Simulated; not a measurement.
# Where the states of GaS lie

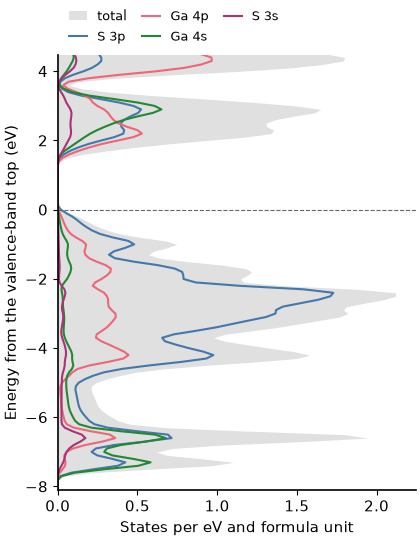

GaS, hexagonal, space group P6₃/mmc (No. 194), with a = 3.585 Å and c = 15.500 Å. A PBEsol calculation by the program (a plane-wave cutoff of 420 eV and 12 × 12 × 2 k-points); the density of states was taken on 12 × 12 × 4 k-points. The curves are smoothed (Gaussian, σ = 0.1 eV). Zero is the top of the valence band.

The uppermost 1 eV of the filled states is mostly S 3p (68 %) with Ga 4p (21 %). Above the gap of 1.5 eV, the first 1.5 eV of empty states are a mix of Ga 4p (31 %), S 3p (30 %) and Ga 4s (25 %). The upper valence band spans 7.5 eV and holds 7 electrons per formula unit. The highest peak of filled states in the plot, at about −2.4 eV, is mostly S 3p (81 %) with Ga 4p (14 %).

PBEsol as a rule gives too small a gap.

Measured cost: 12 s on 4 threads of Arm Neoverse V2, shared host (SCF and DOS, PBEsol, GaS, 8 atoms, k-mesh 12×12×2, cutoff 420 eV, dense mesh 12×12×4).
